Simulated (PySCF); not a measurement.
**r2SCAN/STO-6G run of P2 (diphosphorus)**

Aim: the vertical ionisation energy of P2 (diphosphorus) at r2SCAN/STO-6G, from 2 runs. 

Program for the calculation: PySCF 2.14.0.

21 further runs of the same task are left out: 10 that didn't finish, 11 set aside as unsound or not needed.

**The experiment to reproduce.**

NIST CCCBDB quotes, for the gas: vertical ionisation energy 10.62 eV.

The results are compared with them further down.

## Step 1: The structure to begin with

The species is P2 (2 atoms), meant as a singlet with charge 0. As SMILES, `P#P`. The bond length is the measured one.

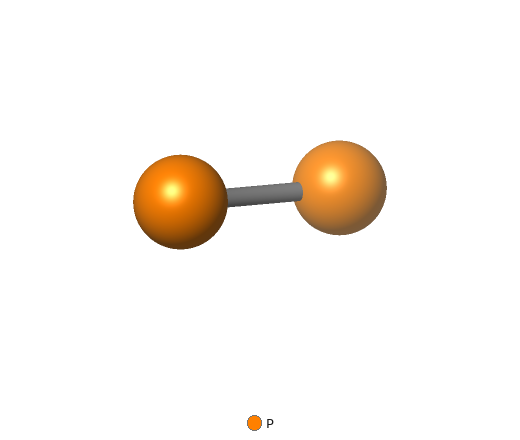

Viewed from a chosen angle; phosphorus orange.

## Step 2: A single-point energy at r2SCAN/STO-6G

Contents of input.py:

```python
from pyscf import gto, dft

mol = gto.Mole()
mol.atom = '''
P        0.000000       0.000000       0.000000
P        0.000000       0.000000       1.893400
'''
mol.verbose = 4
mol.max_memory = 1860
mol.basis = 'sto-6g'
mol.spin = 0
mol.build()

mf = dft.RKS(mol, xc='r2scan')
mf.conv_tol = 1e-10
mf.grids.level = 5
mf.kernel()
if not mf.converged:
    mf = mf.newton().run(mf.mo_coeff, mf.mo_occ)

energy = mf.e_tot
print('E(%s) = %.9f' % ('R2SCAN', energy))
```

Started as:

```
$ OMP_NUM_THREADS=1 python input.py
```

Log:

```text
PySCF version 2.14.0

[INPUT] num. atoms = 2
[INPUT] num. electrons = 30
[INPUT] charge = 0
[INPUT] spin (= nelec alpha-beta = 2S) = 0
[INPUT] symmetry False subgroup None
[INPUT] Mole.unit = angstrom
[INPUT] Symbol           X                Y                Z      unit          X                Y                Z       unit  Magmom
[INPUT]  1 P      0.000000000000   0.000000000000   0.000000000000 AA    0.000000000000   0.000000000000   0.000000000000 Bohr   0.0
[INPUT]  2 P      0.000000000000   0.000000000000   1.893400000000 AA    0.000000000000   0.000000000000   3.578007444251 Bohr   0.0

nuclear repulsion = 62.8841620666526
number of shells = 10
number of NR pGTOs = 108
number of NR cGTOs = 18
basis = sto-6g
ecp = {}

******** <class 'pyscf.dft.rks.RKS'> ********
method = RKS
initial guess = minao
damping factor = 0
level_shift factor = 0
DIIS = <class 'pyscf.scf.diis.CDIIS'>
diis_start_cycle = 1
diis_space = 8
diis_damp = 0
SCF conv_tol = 1e-10
SCF conv_tol_grad = None
SCF max_cycles = 50
direct_scf = True
direct_scf_tol = 1e-13
XC library pyscf.dft.libxc version 7.0.0
    S. Lehtola, C. Steigemann, M. J.T. Oliveira, and M. A.L. Marques.,  SoftwareX 7, 1–5 (2018)
XC functionals = r2scan
    J. W. Furness, A. D. Kaplan, J. Ning, J. P. Perdew, and J. Sun.,  J. Phys. Chem. Lett. 11, 8208-8215 (2020)
    J. W. Furness, A. D. Kaplan, J. Ning, J. P. Perdew, and J. Sun.,  J. Phys. Chem. Lett. 11, 9248-9248 (2020)
    J. W. Furness, A. D. Kaplan, J. Ning, J. P. Perdew, and J. Sun.,  J. Phys. Chem. Lett. 11, 8208-8215 (2020)
    J. W. Furness, A. D. Kaplan, J. Ning, J. P. Perdew, and J. Sun.,  J. Phys. Chem. Lett. 11, 9248-9248 (2020)
radial grids:
    Treutler-Ahlrichs [JCP 102, 346 (1995); DOI:10.1063/1.469408] (M4) radial grids

becke partition: Becke, JCP 88, 2547 (1988); DOI:10.1063/1.454033
pruning grids: <function nwchem_prune>
grids dens level: 5
symmetrized grids: False
atomic radii adjust function: <function treutler_atomic_radii_adjust>
small_rho_cutoff = 0
Set gradient conv threshold to 1e-05
Initial guess from minao.
tot grids = 87176
init E= -680.04773722513
  HOMO = -0.235302241913009  LUMO = -0.064616992907991  gap/eV = 4.64458
cycle= 1 E= -680.185187990712  delta_E= -0.137  |g|= 0.0428  |ddm|= 2.39
  HOMO = -0.115844073962529  LUMO = 0.0564590040075282  gap/eV = 4.68861
cycle= 2 E= -680.186260919742  delta_E= -0.00107  |g|= 0.00852  |ddm|=  0.2
  HOMO = -0.116208787610178  LUMO = 0.0585119376782791  gap/eV = 4.75439
cycle= 3 E= -680.186305174983  delta_E= -4.43e-05  |g|= 9.54e-05  |ddm|= 0.0334
  HOMO = -0.116228036396624  LUMO = 0.0584868507041617  gap/eV = 4.75423
cycle= 4 E= -680.186305176561  delta_E= -1.58e-09  |g|= 8.25e-07  |ddm|= 0.00014
  HOMO = -0.116228365162906  LUMO = 0.0584865613435667  gap/eV = 4.75424
cycle= 5 E= -680.18630517656  delta_E= 1.14e-13  |g|= 1.8e-09  |ddm|= 2.42e-06
  HOMO = -0.116228366152785  LUMO = 0.0584865602782153  gap/eV = 4.75424
Extra cycle  E= -680.18630517656  delta_E= 1.14e-13  |g|= 4.46e-10  |ddm|= 7.65e-09
converged SCF energy = -680.18630517656
E(R2SCAN) = -680.186305177
```

Wall time 1.9 s (1 thread of Arm Neoverse V1, shared host); peak memory 0.17 GiB.

## Step 3: The doublet cation at the same level

Contents of mol.xyz:

```xyz
2
P2
P      0.000000     0.000000     0.000000
P      0.000000     0.000000     1.893400
```

Contents of input.py:

```python
from pyscf import gto, dft

mol = gto.M(
    atom='mol.xyz',
    spin=1,
    max_memory=1860,
    charge=1,
    verbose=4,
    basis='sto-6g',
)

calc0 = dft.UKS(mol, xc='r2scan')
calc0.grids.level = 5
calc0.conv_tol = 1e-10
calc0.kernel()
if not calc0.converged:
    calc0 = calc0.newton().run(calc0.mo_coeff, calc0.mo_occ)

e_final = calc0.e_tot
print(f'total energy: {e_final:.8f} hartree')
```

Started as:

```
$ OMP_NUM_THREADS=1 python input.py
```

Log:

```text
PySCF version 2.14.0

[INPUT] num. atoms = 2
[INPUT] num. electrons = 29
[INPUT] charge = 1
[INPUT] spin (= nelec alpha-beta = 2S) = 1
[INPUT] symmetry False subgroup None
[INPUT] Mole.unit = angstrom
[INPUT] Symbol           X                Y                Z      unit          X                Y                Z       unit  Magmom
[INPUT]  1 P      0.000000000000   0.000000000000   0.000000000000 AA    0.000000000000   0.000000000000   0.000000000000 Bohr   0.0
[INPUT]  2 P      0.000000000000   0.000000000000   1.893400000000 AA    0.000000000000   0.000000000000   3.578007444251 Bohr   0.0

nuclear repulsion = 62.8841620666526
number of shells = 10
number of NR pGTOs = 108
number of NR cGTOs = 18
basis = sto-6g
ecp = {}

******** <class 'pyscf.dft.uks.UKS'> ********
method = UKS
initial guess = minao
damping factor = 0
level_shift factor = 0
DIIS = <class 'pyscf.scf.diis.CDIIS'>
diis_start_cycle = 1
diis_space = 8
diis_damp = 0
SCF conv_tol = 1e-10
SCF conv_tol_grad = None
SCF max_cycles = 50
direct_scf = True
direct_scf_tol = 1e-13
number electrons alpha = 15  beta = 14
XC library pyscf.dft.libxc version 7.0.0
    S. Lehtola, C. Steigemann, M. J.T. Oliveira, and M. A.L. Marques.,  SoftwareX 7, 1–5 (2018)
XC functionals = r2scan
    J. W. Furness, A. D. Kaplan, J. Ning, J. P. Perdew, and J. Sun.,  J. Phys. Chem. Lett. 11, 8208-8215 (2020)
    J. W. Furness, A. D. Kaplan, J. Ning, J. P. Perdew, and J. Sun.,  J. Phys. Chem. Lett. 11, 9248-9248 (2020)
    J. W. Furness, A. D. Kaplan, J. Ning, J. P. Perdew, and J. Sun.,  J. Phys. Chem. Lett. 11, 8208-8215 (2020)
    J. W. Furness, A. D. Kaplan, J. Ning, J. P. Perdew, and J. Sun.,  J. Phys. Chem. Lett. 11, 9248-9248 (2020)
radial grids:
    Treutler-Ahlrichs [JCP 102, 346 (1995); DOI:10.1063/1.469408] (M4) radial grids

becke partition: Becke, JCP 88, 2547 (1988); DOI:10.1063/1.454033
pruning grids: <function nwchem_prune>
grids dens level: 5
symmetrized grids: False
atomic radii adjust function: <function treutler_atomic_radii_adjust>
small_rho_cutoff = 0
Set gradient conv threshold to 1e-05
tot grids = 87176
init E= -680.04773722513
[... the frontier-level lines of each cycle are left out ...]



cycle= 1 E= -679.899878650135  delta_E= 0.148  |g|= 0.0753  |ddm|= 1.75
cycle= 2 E= -679.905870556762  delta_E= -0.00599  |g|= 0.0153  |ddm|= 0.343
cycle= 3 E= -679.906149478258  delta_E= -0.000279  |g|= 0.000327  |ddm|= 0.062
cycle= 4 E= -679.906149626849  delta_E= -1.49e-07  |g|= 2.52e-05  |ddm|= 0.00148
cycle= 5 E= -679.906149627754  delta_E= -9.05e-10  |g|= 4.3e-07  |ddm|= 0.000123
cycle= 6 E= -679.906149627755  delta_E= -1.59e-12  |g|= 1.56e-07  |ddm|= 9.65e-06
Extra cycle  E= -679.906149627757  delta_E= -2.05e-12  |g|= 1.56e-07  |ddm|= 9.36e-06
converged SCF energy = -679.906149627757  <S^2> = 0.75049939  2S+1 = 2.0004993
total energy: -679.90614963 hartree
```

It took 3 s on 1 thread of Arm Neoverse V1, shared host; peak memory 0.19 GiB.

## Step 4: Results

At r2SCAN/STO-6G:

```
                                          quantity          value
                          singlet P2: total energy  -680.18631 Eh
                         singlet P2: dipole moment         0.00 D
                           singlet P2: HOMO energy       -3.16 eV
                           singlet P2: LUMO energy        1.59 eV
                         singlet P2: HOMO–LUMO gap        4.75 eV
                      doublet cation: total energy  -679.90615 Eh
doublet cation: HOMO energy (highest over α and β)      -12.15 eV
 doublet cation: LUMO energy (lowest over α and β)      -11.82 eV
                              doublet cation: ⟨S²⟩          0.750
vertical ionisation energy (to the doublet cation)       7.623 eV
```

The vertical ionisation energy comes to 7.62 eV (736 kJ/mol). −ε(HOMO) before ionisation, 3.16 eV, is 4.46 eV below this ionisation energy. The measured vertical value is 10.62 eV (NIST CCCBDB): this level is 3.00 eV (28 %) too low. In a minimal basis such a difference can be off by several eV, whatever the method.
